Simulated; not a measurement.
# ε₂ of Cu₂O by r²SCAN, LDA and PBE

Cuprite (Cu₂O), space group Pn3̄m (No. 224), a = 4.260 Å. The same cell was run with r²SCAN, LDA and PBE on 6 × 6 × 6 k-points with the bands interpolated in between, from independent transitions between the bands. The plot shows ε₂.

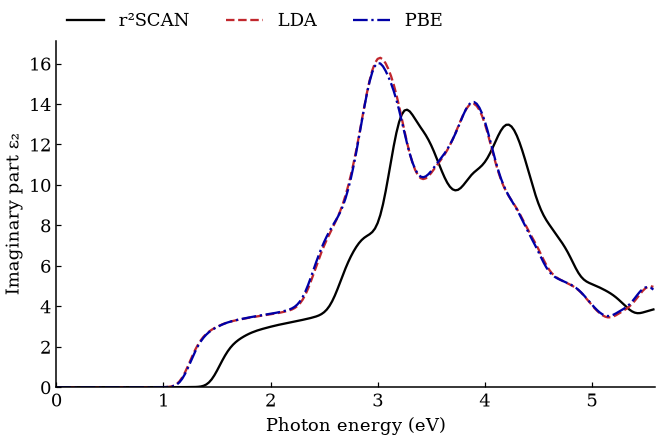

```
functional  smallest vertical gap (eV)    ε∞
    r²SCAN                        0.77  8.33
       LDA                        0.54  9.60
       PBE                        0.53  9.57
```

r²SCAN opens the widest vertical gap, 0.77 eV, 0.24 eV more than PBE, and has the lowest ε∞. The attraction between electron and hole is left out; it would move strength to lower energies. Local fields are left out. All of these functionals as a rule give too small a gap.

Values given without a source come from calculations.

Run times and hardware (SCF, optical response and bands, Cu2O, 6 atoms, k-mesh 5×5×5, dense mesh 6×6×6), all on 4 threads of Arm Neoverse V1, shared host:

| level | cutoff | wall time |
| --- | --- | --- |
| LDA | 420 eV | 27 s |
| r2SCAN | 500 eV | 38 s |
| PBE | 420 eV | 26 s |
